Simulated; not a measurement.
# YB₆: zone-centre modes as displacements

YB₆ in the cubic space group Pm3̄m, with a = 4.089 Å. The arrows show how the atoms move in one of the vibrations at the zone centre; half a period later all arrows turn round. Modes computed with r²SCAN by linear response (a plane-wave cutoff of 500 eV and 10 × 10 × 10 k-points), at the computed lattice constants.

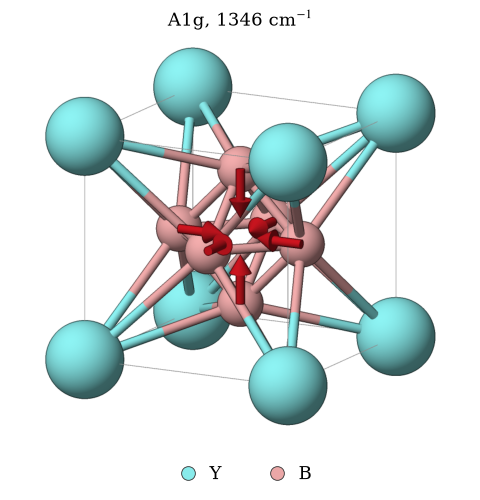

The A1g mode at 1346 cm⁻¹: only B atoms move.

Measured cost: 1.9 min on 4 threads of Arm Neoverse V2, shared host (DFPT phonons, r2SCAN, YB6, 7 atoms, k-mesh 10×10×10, cutoff 500 eV).
